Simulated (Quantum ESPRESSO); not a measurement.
# Phonon branches of HfC

HfC in the cubic space group Fm3̄m; a = 4.652 Å. The plot shows phonons computed with PBE in Quantum ESPRESSO by density-functional perturbation theory on 3 × 3 × 3 wavevectors (a plane-wave cutoff of 1116 eV and 9 × 9 × 9 k-points). Acoustic and optical branches have colours of their own.

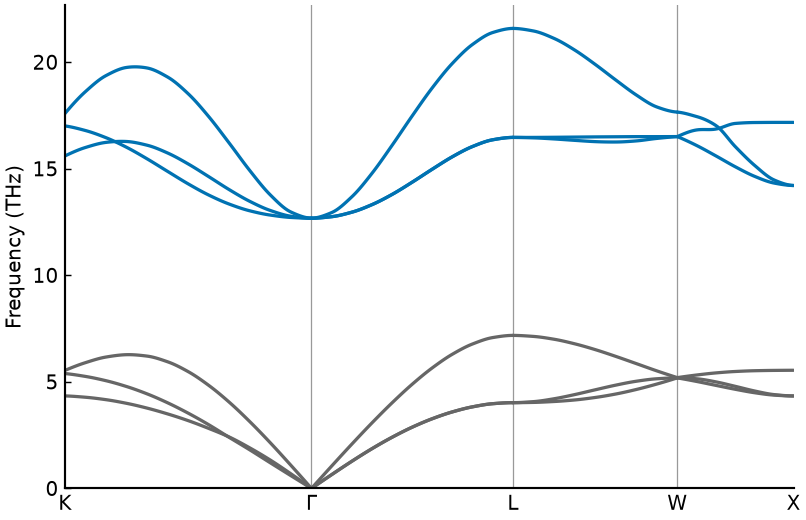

With two atoms in the primitive cell there are six branches, three of them acoustic. Between 7.18 and 12.68 THz there are no modes; this gap parts the acoustic from the optical branches on these lines. Next to Γ, towards K, the slopes of the three acoustic branches are 3.1, 3.6 and 5.7 km/s; these are the speeds of sound in that direction. Along Γ–L, for example, the two lowest branches coincide: they are the transverse acoustic pair, which reaches 4.02 THz at L.

```
point                      frequencies (THz)
    K  4.34, 5.39, 5.53, 15.60, 17.01, 17.59
    Γ                  0.00 (3×), 12.68 (3×)
    L     4.02 (2×), 7.18, 16.47 (2×), 21.59
    W     5.19 (2×), 5.20, 16.51 (2×), 17.66
    X     4.34 (2×), 5.54, 14.21 (2×), 17.18
```

Measured cost of this study's runs, whether or not they are used above (PBE, HfC, 2 atoms, k-mesh 9×9×9, cutoff 1115.7 eV), all on 8 MPI ranks of Arm Neoverse V1, shared host:

| program | run | q-mesh | wall time |
| --- | --- | --- | --- |
| Quantum ESPRESSO's pw.x | SCF | – | 5.3 s |
| Quantum ESPRESSO's ph.x | phonons by linear response | 3×3×3 | 6.3 min |
| Quantum ESPRESSO's epw.x | Wannier functions and couplings on the coarse meshes | 3×3×3 | 14 min |

Each time is that of one step. Some steps read the files of earlier runs, which need not all be listed here.

[This study's Quantum ESPRESSO runs used version 7.5.]
